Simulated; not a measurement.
# Charge state +1 of O_i (4-fold void) in LiTaO3 (R3c)

One charge state (+1) of a self-interstitial in LiTaO3 (R3c), run in a cell of 80 host atoms with 1 O put in.

Main program and level: unnamed code; plane-wave PAW DFT, PBEsol; relaxation and single points of a defect supercell at fixed charge in a uniform background.

## (1) Set-up

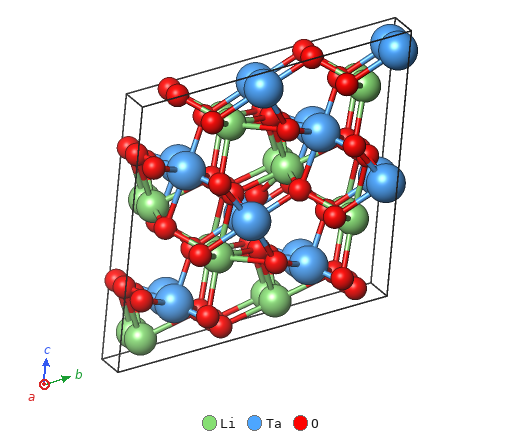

The cell as given, slightly off an axis (lithium green, tantalum blue, oxygen red).

The cell holds 81 atoms: 16 Li, 16 Ta and 49 O. Its edges and angles: a = 10.934 Å, b = 10.934 Å, c = 10.934 Å, α = 56.1°, β = 56.1°, γ = 56.1°. It derives from LiTaO3 (space group R3c). Nearest the centre at fractional (0.372, 0.286, 0.319): O81 at 0.00 Å, Li2 at 1.86 Å, O10 at 1.87 Å, O5 at 1.87 Å, O48 at 1.89 Å, Ta4 at 2.14 Å, O9 at 2.39 Å, O27 at 2.45 Å. The cell carries charge +1.

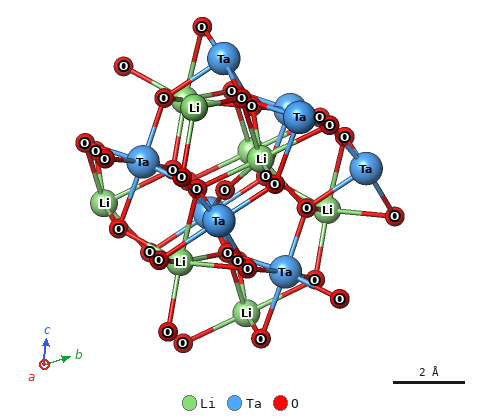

The atoms within 5 Å of the centre.

Known beforehand: the electronic dielectric constant, (5.06, 5.06, 5.17), and the static one, (42.66, 42.66, 37.55), from a response run on this crystal (DFPT, PBEsol) at that run's own cell.

The cell's shortest repeat is 10.3 Å.

The run is spin-polarised, with the moment locked to 1 μB.

## (2) Relaxation, PBEsol

Each atom starts 0.05 Å or so off its site in a random direction. Forces are taken at one point at (¼, ¼, ¼). The cell holds 1 electron fewer than the neutral one, with a uniform background that keeps it neutral on the whole. The electron count is odd, so at least one spin is unpaired; this run locks the moment at 1 μB.

File qp1_M1.relax/input.yaml:

```yaml
crystal:
  lattice:
    - [5.13920616, 2.96712202, 9.18299694]
    - [-5.13920616, 2.96712202, 9.18299694]
    - [0.0, -5.93424415, 9.18299691]
  atoms:
    - { symbol: Li, position: [0.14120164, 0.14120164, 0.14120164] }
    - { symbol: Li, position: [0.39120164, 0.39120164, 0.39120164] }
    - { symbol: Ta, position: [0.49959563, 0.49959563, 0.49959563] }
    - { symbol: Ta, position: [0.24959563, 0.24959563, 0.24959563] }
    - { symbol: O, position: [0.43227095, 0.30853345, 0.11249782] }
    - { symbol: O, position: [0.18227095, 0.36249782, 0.05853345] }
    - { symbol: O, position: [0.36249782, 0.05853345, 0.18227095] }
    - { symbol: O, position: [0.05853345, 0.18227095, 0.36249782] }
    - { symbol: O, position: [0.11249782, 0.43227095, 0.30853345] }
    - { symbol: O, position: [0.30853345, 0.11249782, 0.43227095] }
    - { symbol: Li, position: [0.14120164, 0.14120164, 0.64120164] }
    - { symbol: Li, position: [0.39120164, 0.39120164, 0.89120164] }
    - { symbol: Ta, position: [0.49959563, 0.49959563, 0.99959563] }
    - { symbol: Ta, position: [0.24959563, 0.24959563, 0.74959563] }
    - { symbol: O, position: [0.43227095, 0.30853345, 0.61249782] }
    - { symbol: O, position: [0.18227095, 0.36249782, 0.55853345] }
    - { symbol: O, position: [0.36249782, 0.05853345, 0.68227095] }
    - { symbol: O, position: [0.05853345, 0.18227095, 0.86249782] }
    - { symbol: O, position: [0.11249782, 0.43227095, 0.80853345] }
    - { symbol: O, position: [0.30853345, 0.11249782, 0.93227095] }
    - { symbol: Li, position: [0.14120164, 0.64120164, 0.14120164] }
    - { symbol: Li, position: [0.39120164, 0.89120164, 0.39120164] }
    - { symbol: Ta, position: [0.49959563, 0.99959563, 0.49959563] }
    - { symbol: Ta, position: [0.24959563, 0.74959563, 0.24959563] }
    - { symbol: O, position: [0.43227095, 0.80853345, 0.11249782] }
    - { symbol: O, position: [0.18227095, 0.86249782, 0.05853345] }
    - { symbol: O, position: [0.36249782, 0.55853345, 0.18227095] }
    - { symbol: O, position: [0.05853345, 0.68227095, 0.36249782] }
    - { symbol: O, position: [0.11249782, 0.93227095, 0.30853345] }
    - { symbol: O, position: [0.30853345, 0.61249782, 0.43227095] }
    - { symbol: Li, position: [0.14120164, 0.64120164, 0.64120164] }
    - { symbol: Li, position: [0.39120164, 0.89120164, 0.89120164] }
    - { symbol: Ta, position: [0.49959563, 0.99959563, 0.99959563] }
    - { symbol: Ta, position: [0.24959563, 0.74959563, 0.74959563] }
    - { symbol: O, position: [0.43227095, 0.80853345, 0.61249782] }
    - { symbol: O, position: [0.18227095, 0.86249782, 0.55853345] }
    - { symbol: O, position: [0.36249782, 0.55853345, 0.68227095] }
    - { symbol: O, position: [0.05853345, 0.68227095, 0.86249782] }
    - { symbol: O, position: [0.11249782, 0.93227095, 0.80853345] }
    - { symbol: O, position: [0.30853345, 0.61249782, 0.93227095] }
    - { symbol: Li, position: [0.64120164, 0.14120164, 0.14120164] }
    - { symbol: Li, position: [0.89120164, 0.39120164, 0.39120164] }
    - { symbol: Ta, position: [0.99959563, 0.49959563, 0.49959563] }
    - { symbol: Ta, position: [0.74959563, 0.24959563, 0.24959563] }
    - { symbol: O, position: [0.93227095, 0.30853345, 0.11249782] }
    - { symbol: O, position: [0.68227095, 0.36249782, 0.05853345] }
    - { symbol: O, position: [0.86249782, 0.05853345, 0.18227095] }
    - { symbol: O, position: [0.55853345, 0.18227095, 0.36249782] }
    - { symbol: O, position: [0.61249782, 0.43227095, 0.30853345] }
    - { symbol: O, position: [0.80853345, 0.11249782, 0.43227095] }
    - { symbol: Li, position: [0.64120164, 0.14120164, 0.64120164] }
    - { symbol: Li, position: [0.89120164, 0.39120164, 0.89120164] }
    - { symbol: Ta, position: [0.99959563, 0.49959563, 0.99959563] }
    - { symbol: Ta, position: [0.74959563, 0.24959563, 0.74959563] }
    - { symbol: O, position: [0.93227095, 0.30853345, 0.61249782] }
    - { symbol: O, position: [0.68227095, 0.36249782, 0.55853345] }
    - { symbol: O, position: [0.86249782, 0.05853345, 0.68227095] }
    - { symbol: O, position: [0.55853345, 0.18227095, 0.86249782] }
    - { symbol: O, position: [0.61249782, 0.43227095, 0.80853345] }
    - { symbol: O, position: [0.80853345, 0.11249782, 0.93227095] }
    - { symbol: Li, position: [0.64120164, 0.64120164, 0.14120164] }
    - { symbol: Li, position: [0.89120164, 0.89120164, 0.39120164] }
    - { symbol: Ta, position: [0.99959563, 0.99959563, 0.49959563] }
    - { symbol: Ta, position: [0.74959563, 0.74959563, 0.24959563] }
    - { symbol: O, position: [0.93227095, 0.80853345, 0.11249782] }
    - { symbol: O, position: [0.68227095, 0.86249782, 0.05853345] }
    - { symbol: O, position: [0.86249782, 0.55853345, 0.18227095] }
    - { symbol: O, position: [0.55853345, 0.68227095, 0.36249782] }
    - { symbol: O, position: [0.61249782, 0.93227095, 0.30853345] }
    - { symbol: O, position: [0.80853345, 0.61249782, 0.43227095] }
    - { symbol: Li, position: [0.64120164, 0.64120164, 0.64120164] }
    - { symbol: Li, position: [0.89120164, 0.89120164, 0.89120164] }
    - { symbol: Ta, position: [0.99959563, 0.99959563, 0.99959563] }
    - { symbol: Ta, position: [0.74959563, 0.74959563, 0.74959563] }
    - { symbol: O, position: [0.93227095, 0.80853345, 0.61249782] }
    - { symbol: O, position: [0.68227095, 0.86249782, 0.55853345] }
    - { symbol: O, position: [0.86249782, 0.55853345, 0.68227095] }
    - { symbol: O, position: [0.55853345, 0.68227095, 0.86249782] }
    - { symbol: O, position: [0.61249782, 0.93227095, 0.80853345] }
    - { symbol: O, position: [0.80853345, 0.61249782, 0.93227095] }
    - { symbol: O, position: [0.37181, 0.285581, 0.319469] }
  host:
    repeats: [2, 2, 2]
    atoms:
      - { symbol: Li, position: [0.28240328, 0.28240328, 0.28240328] }
      - { symbol: Li, position: [0.78240328, 0.78240328, 0.78240328] }
      # ... 8 more atoms of the perfect host
total_charge: 1
basis:
  ecutwfc: 420
  xc_grid: 2
hamiltonian:
  xc: pbesol
kpoints:
  mp_grid: { grid: [1, 1, 1], shift: [0.25, 0.25, 0.25] }
magnetization:
  spin_polarized: true
  initial_magnetization: 1
  spin_locking: { lock_magnetization: hard }
scf:
  occupations: { method: fixed }
  max_iter: 60
output:
  forces: true
  charged_corrections:
    epsilon: [5.06, 5.06, 5.17]
    static_epsilon: [42.66, 42.66, 37.55]
    defect_position: [0.37181, 0.285581, 0.319469]
relax:
  f_tol: 0.02
  max_steps: 80
  random_displacement: { amplitude: 0.05, seed: 9951 }
checkpoint:
  write: "../qp1_M1.relax.run"
  compress: false
  write_wavefunctions: true
  write_every: 100000
```

Run with:

```bash
> dft run input.yaml --threads 4 --pin off --max-ram 14131MiB --backend cpu --events-out ev --progress --plain --runs-dir out
```

Numbers of over 12 decimals in the logs are rounded to 6 here.

The log of the run:

```text
[... repeated set-up lines and file paths are left out, and long positions are rounded to six places ...]
Engine: dft, aarch64-unknown-linux-gnu
Pseudopotentials: kind: paw
Pseudopotential: Li, paw, valence charge 3, recommended cutoff 420 eV (normal), Li.paw
Pseudopotential: Ta, paw, valence charge 13, recommended cutoff 420 eV (normal), Ta.paw
Pseudopotential: O, paw, valence charge 6, recommended cutoff 420 eV (normal), O.paw
Functional definition: PBEsol
  exchange = pbesol_x
  correlation = pbesol_c
Crystal: 81 atoms, lattice volume = 840.170 Å³
Basis set: ecut = 420 eV, 16399 PW (Γ), exchange–correlation on 150×150×150 points (8 copies of the dense FFT grid, shifted against one another)
Bands: 356, of which v1, the nominal top of the filled ones, is band 275 counted from 1 (274 counted from 0)
Symmetry: 1 space group operations
k-points: 1
Non-local potential: Li, projectors of the file, l = 0: 3, l = 1: 2, l = 2: 1
Non-local potential: Ta, projectors of the file, l = 0: 3, l = 1: 2, l = 2: 2, l = 3: 1
Non-local potential: O, projectors of the file, l = 0: 2, l = 1: 2, l = 2: 1
PAW form: soft (Blöchl's): semilocal exchange-correlation on the pseudo side does not see the compensation charge
PAW frozen core: Ta, regenerated for the run's functional, and the local potential with it (the file was generated under x = pbe(κ = 0.804, μ = 0.219515), c = pbe(β = 0.066725))
PAW frozen core: O, regenerated for the run's functional, and the local potential with it (the file was generated under x = pbe(κ = 0.804, μ = 0.219515), c = pbe(β = 0.066725))
PAW one-centre angular grid: Li, 110 points (default); XC on 64 Gauss nodes
PAW one-centre angular grid: Ta, 590 points (default); XC on 64 Gauss nodes
PAW one-centre angular grid: O, 110 points (default); XC on 64 Gauss nodes
Initial density: superposition of atomic densities (chi_scale 0.1, normalization cell, long waves kept (reshape's long-wave potential 0.20 eV rms))
Starting moments: Σ|m| = 1 μB on 81 of 81 sites
Initial wavefunctions: pseudopotential atomic-orbital guess
Functional: x = pbesol(κ = 0.804, μ = 0.123457), c = pbesol(β = 0.046)
SCF iter   1: F=—  HF=-187740.982061 eV  |F-HF|=—  |Δ(HF+E_count)|=         —  Δρ=4.28e-2 (↑3.66e-2 ↓4.28e-2)  dr2=6.25e1  dr2_m=3.54e-1  M=1.000 μB ∫|m|=1.020 μB  β_m=0.30  ethr=3.10e-3  ⟨swp⟩=4.0  Hψ=2150  notcnv=0  defer=152
preconditioner: auto → Resta (q_TF=auto, 2.542 Å⁻¹)  ε∞=5.0  [insulator: Δε(μ)=0.179 eV  Ē_g=12.702 eV  n_scr=234 (ndim 8)  ℏωp=25.3 eV  f_vac=0.000  ε∞_Penn≈5.0]
spin=Collinear: Resta preconditioning applied to the charge; magnetization (m = ρ↑ − ρ↓) channel mixes plain (no charge-response kernel on spin).
SCF iter   2: F=—  HF=-187733.027858 eV  |F-HF|=—  |Δ(HF+E_count)|=    7.95e0  Δρ=2.50e-2 (↑2.42e-2 ↓2.50e-2)  dr2=1.41e1  dr2_m=3.54e-1  M=1.000 μB ∫|m|=1.047 μB  β_m=0.38  ethr=3.10e-3  ⟨swp⟩=4.0  Hψ=1140  notcnv=0  defer=155
SCF iter   3: F=—  HF=-187731.243429 eV  |F-HF|=—  |Δ(HF+E_count)|=    1.78e0  Δρ=1.62e-2 (↑1.49e-2 ↓1.62e-2)  dr2=5.92e0  dr2_m=1.97e-1  M=1.000 μB ∫|m|=1.066 μB  β_m=0.48  ethr=2.58e-3  ⟨swp⟩=2.0  Hψ=1130  notcnv=0  defer=156
SCF iter   4: F=—  HF=-187730.536354 eV  |F-HF|=—  |Δ(HF+E_count)|=   7.07e-1  Δρ=8.07e-3 (↑8.07e-3 ↓7.09e-3)  dr2=1.62e0  dr2_m=3.59e-2  M=1.000 μB ∫|m|=1.124 μB  β_m=0.46  ethr=1.08e-3  ⟨swp⟩=3.0  Hψ=1130  notcnv=0  defer=159
SCF iter   5: F=—  HF=-187730.557953 eV  |F-HF|=—  |Δ(HF+E_count)|=   2.16e-2  Δρ=9.72e-3 (↑9.72e-3 ↓7.58e-3)  dr2=2.01e0  dr2_m=1.66e-2  M=1.000 μB ∫|m|=1.217 μB  β_m=0.37  ethr=2.96e-4  ⟨swp⟩=2.5  Hψ=1043  notcnv=0  defer=159
SCF iter   6: F=—  HF=-187730.443996 eV  |F-HF|=—  |Δ(HF+E_count)|=   1.14e-1  Δρ=2.82e-3 (↑2.82e-3 ↓2.55e-3)  dr2=1.94e-1  dr2_m=4.59e-3  M=1.000 μB ∫|m|=1.180 μB  β_m=0.41  ethr=2.96e-4  ⟨swp⟩=2.0  Hψ=1039  notcnv=0  defer=157
SCF iter   7: F=—  HF=-187730.452926 eV  |F-HF|=—  |Δ(HF+E_count)|=   8.93e-3  Δρ=1.68e-3 (↑1.68e-3 ↓1.28e-3)  dr2=5.43e-2  dr2_m=3.78e-3  M=1.000 μB ∫|m|=1.220 μB  β_m=0.47  ethr=3.54e-5  ⟨swp⟩=2.0  Hψ=954  notcnv=0  defer=159
SCF iter   8: F=—  HF=-187730.464343 eV  |F-HF|=—  |Δ(HF+E_count)|=   1.14e-2  Δρ=1.12e-3 (↑9.83e-4 ↓1.12e-3)  dr2=9.70e-3  dr2_m=6.31e-3  M=1.000 μB ∫|m|=1.272 μB  β_m=0.64  ethr=9.90e-6  ⟨swp⟩=2.5  Hψ=956  notcnv=0  defer=159
SCF iter   9: F=—  HF=-187730.477887 eV  |F-HF|=—  |Δ(HF+E_count)|=   1.35e-2  Δρ=2.51e-3 (↑2.51e-3 ↓1.71e-3)  dr2=9.25e-3  dr2_m=3.26e-2  M=1.000 μB ∫|m|=1.480 μB  β_m=0.82  ethr=1.77e-6  ⟨swp⟩=2.0  Hψ=1105  notcnv=0  defer=159  recentre
SCF iter  10: F=—  HF=-187730.482752 eV  |F-HF|=—  |Δ(HF+E_count)|=   4.86e-3  Δρ=2.98e-3 (↑2.98e-3 ↓1.94e-3)  dr2=1.26e-2  dr2_m=4.42e-2  M=1.000 μB ∫|m|=1.547 μB  β_m=0.91  ethr=1.68e-6  ⟨swp⟩=2.0  Hψ=991  notcnv=0  defer=159
SCF iter  11: F=—  HF=-187730.496750 eV  |F-HF|=—  |Δ(HF+E_count)|=   1.40e-2  Δρ=3.93e-3 (↑3.93e-3 ↓2.38e-3)  dr2=2.67e-2  dr2_m=7.01e-2  M=1.000 μB ∫|m|=1.688 μB  β_m=0.95  ethr=1.68e-6  ⟨swp⟩=2.0  Hψ=954  notcnv=0  defer=159
SCF iter  12: F=—  HF=-187730.495906 eV  |F-HF|=—  |Δ(HF+E_count)|=   8.44e-4  Δρ=3.84e-3 (↑3.84e-3 ↓1.52e-3)  dr2=4.23e-2  dr2_m=5.39e-2  M=1.000 μB ∫|m|=1.646 μB  β_m=0.98  ethr=1.68e-6  ⟨swp⟩=2.0  Hψ=955  notcnv=0  defer=159
[...]
relax step  27: F+E_penalty+E_count = -187735.69602074 eV  Δ(F+E_penalty+E_count) = -1.429e-2 eV  max|allowed force component| = 1.395e-1 eV/Å  Δτ_max = 0.0635 Å  (10 SCF iters, accepted)
relax step  28: F+E_penalty+E_count = -187735.69596978 eV  Δ(F+E_penalty+E_count) = +5.096e-5 eV  max|allowed force component| = 1.146e-1 eV/Å  Δτ_max = 0.0558 Å  (7 SCF iters, dr2 threshold 3.07e-6 eV, rejected (line search))
relax step  29: F+E_penalty+E_count = -187735.69967571 eV  Δ(F+E_penalty+E_count) = -3.655e-3 eV  max|allowed force component| = 5.665e-2 eV/Å  Δτ_max = 0.0270 Å  (9 SCF iters, accepted)
relax step  30: F+E_penalty+E_count = -187735.70109125 eV  Δ(F+E_penalty+E_count) = -1.416e-3 eV  max|allowed force component| = 1.133e-1 eV/Å  Δτ_max = 0.0500 Å  (8 SCF iters, dr2 threshold 5.06e-7 eV, accepted)
relax step  31: F+E_penalty+E_count = -187735.70215213 eV  Δ(F+E_penalty+E_count) = -1.061e-3 eV  max|allowed force component| = 3.808e-2 eV/Å  Δτ_max = 0.0117 Å  (6 SCF iters, dr2 threshold 2.12e-6 eV, accepted)
relax step  32: F+E_penalty+E_count = -187735.70250119 eV  Δ(F+E_penalty+E_count) = -3.491e-4 eV  max|allowed force component| = 2.537e-2 eV/Å  Δτ_max = 0.0110 Å  (7 SCF iters, accepted)
[...]
relax step  33: F+E_penalty+E_count = -187735.70262486 eV  Δ(F+E_penalty+E_count) = -1.237e-4 eV  max|allowed force component| = 1.106e-2 eV/Å  Δτ_max = 0.0049 Å  (6 SCF iters, accepted)
NSCF: frozen V_eff on 1 k-points
the band table was solved once a step of the walk had ended and its energy, with any forces and stress, was formed, with the checks that follow a solve (3040 applications of the Hamiltonian). They found nothing against the state; [...]
SCF converged after 6 iterations
Stability checked in part: among states of this total moment the steps that led to this state did not find it unstable. No probe was made; neither looks for a lower state of another moment (fixed_total_moment; see scf.lower_state_search)
Magnetization: 1.0000 μB (275.0000 up, 274.0000 down)
Absolute magnetization: 1.1017 μB (∫|ρ↑−ρ↓|, with the PAW one-centre terms)
Spin contamination: 0.0026 ħ² per cell (⟨S²⟩ above its minimum at these occupations)
Per-site moments (μB) at R_I (Å): [(3.2222910121720774e-7, 0.823498), (-3.765608944929038e-5, 0.841320), (2.7803344796262218e-5, 0.783343), [... 78 left out ...]
Free energy (F): -187735.702625 eV
Harris-Foulkes:  -187735.702625 eV  (|F-HF|=5.82e-9)
Internal energy: -187735.702625 eV  (E = F + TS)
E sigma→0 (E₀):  -187735.702625 eV
Fermi energy:    7.934263 (↑ 7.841703, ↓ 7.934263) eV
--- Per-component energies (eV) ---
  E_band       = -4684.809819
  E_kinetic    = 14739.093752
  E_local      = -31909.663879  (includes V_loc(G=0)·N_el)
  E_nonlocal   = 2111.410103
  E_hartree    = 11103.118269
  E_xc         = -7197.797406
  E_vxc        = -8043.958143  (∫ρ·V_xc dr)
  E_paw        = -140147.058789  (= ΣΔE_a)
  E_vpaw       = -3788.052027  (= ΣTr[D̂ρ^β])
  E_aug_tail   = 0.123188  (compensation charges beyond the density's cutoff)
  E_ewald      = -36440.075314
  E_core_change = 5.147451  (= ΣΔE_core)
  E_smearing   = -0.000000  (= −TS)
  E_closure    = -0.000000  (closes the sum)
  E_deformation_potential = 18.281048  (in the stress; not in F)
  Σ components = -187735.702625   (vs F -187735.702625, Δ=0.00e0)
--- Forces (eV/Å), atoms counted from 1 ---
  atom   1  Li     0.00097911     0.00120046     0.00284613
  atom   2  Li     0.00046665    -0.00003982     0.00041062
  [... 1 atom left out ...]
  atom   4  Ta     0.00530081     0.00897681     0.00593197
  atom   5  O     -0.00181471    -0.01106111    -0.00666414
  [... 3 atoms left out ...]
  atom   9  O      0.00072722     0.00146859    -0.00094887
  atom  10  O      0.00561670     0.00878280     0.00419450
  [... 5 atoms left out ...]
  atom  16  O      0.00058682    -0.00021556    -0.00012050
  [... 10 atoms left out ...]
  atom  27  O      0.00192089     0.00045562    -0.00318576
  [... 13 atoms left out ...]
  atom  41  Li     0.00042692     0.00011272     0.00200594
  [... 6 atoms left out ...]
  atom  48  O     -0.00131779     0.00356105     0.00304700
  [... 32 atoms left out ...]
  atom  81  O     -0.00641095    -0.00613818    -0.00980240
  max |Σ_I F_I| component: 1.17e-4 eV/Å
--- Charged-cell corrections in eV (Makov–Payne, q = +1.000 e, ε = [42.660, 42.660, 37.550]) ---
  F (periodic)     = -187735.702625  (uncorrected; the corrections below are reported, never added to it)
  E_corr1          = +0.053693  (monopole, q²α_M/2ε̄L, of the cell on which ε is isotropic)
  F Makov-Payne    = -187735.648932  (F + E_corr1; no measured alignment; for a localised charge, not one spread in a band: unchecked)
  no potential alignment in this run, which stands beside a crystal: run the host's input off dft write-host-input, and read the two finished runs by dft place-levels (neither reads a slab, a wire or a sheet, whose cell leaves a vacuum)
--- Band table (eV) ---
  k-point 0 ↑: bands = ["-59.2355", "-59.1636", "-59.0809", "-59.0766", [... 348 left out ...] "18.1171", "18.1538", "18.2278", "18.2612"]
  k-point 0 ↓: bands = ["-59.2407", "-59.1634", "-59.0811", "-59.0767", [... 348 left out ...] "18.1221", "18.1609", "18.2309", "18.2669"]
--- Relaxed structure (33 steps of the walk, 30 accepted, 0 SCFs on fresh bases) ---
  F+E_penalty+E_count = -187735.70262486 eV   max|allowed force component| = 1.106e-2 eV/Å
  atoms:
    - { symbol: Li, position: [0.131434, 0.135302, 0.138995] }
    - { symbol: Li, position: [0.393766, 0.389022, 0.390622] }
    [... 1 atom left out ...]
    - { symbol: Ta, position: [0.238828, 0.265367, 0.228362] }
    - { symbol: O, position: [0.428679, 0.319201, 0.099016] }
    [... 3 atoms left out ...]
    - { symbol: O, position: [0.112516, 0.433913, 0.304735] }
    - { symbol: O, position: [0.202294, 0.131212, 0.477118] }
    [... 5 atoms left out ...]
    - { symbol: O, position: [0.185312, 0.357470, 0.558852] }
    [... 10 atoms left out ...]
    - { symbol: O, position: [0.365173, 0.558373, 0.179953] }
    [... 13 atoms left out ...]
    - { symbol: Li, position: [0.636697, 0.146090, 0.139212] }
    [... 6 atoms left out ...]
    - { symbol: O, position: [0.563656, 0.180306, 0.363065] }
    [... 32 atoms left out ...]
    - { symbol: O, position: [0.347892, 0.134471, 0.397946] }
```

The job ended after 20 min (4 threads of Arm Neoverse V1, shared host; peak memory 3.5 GiB; 80 min of CPU time).

[end of part 1 of 2]

[Logs are printed without paths, hosts, clocks, repeated set-up lines and the standing remarks that a program may print on its own settings, such as how far it seeks lower states.]

[Hosts, paths, dates, database ids (printed as entryN), source tags and the programs' standing remarks are cut or masked in the printed files.]

[A defect's name tells the site on which it was built; relaxed atoms can leave that site.]

[For some hosts the program warned that the k-mesh of the response run may be too coarse for force constants and the static dielectric constant; such warnings are not shown here.]
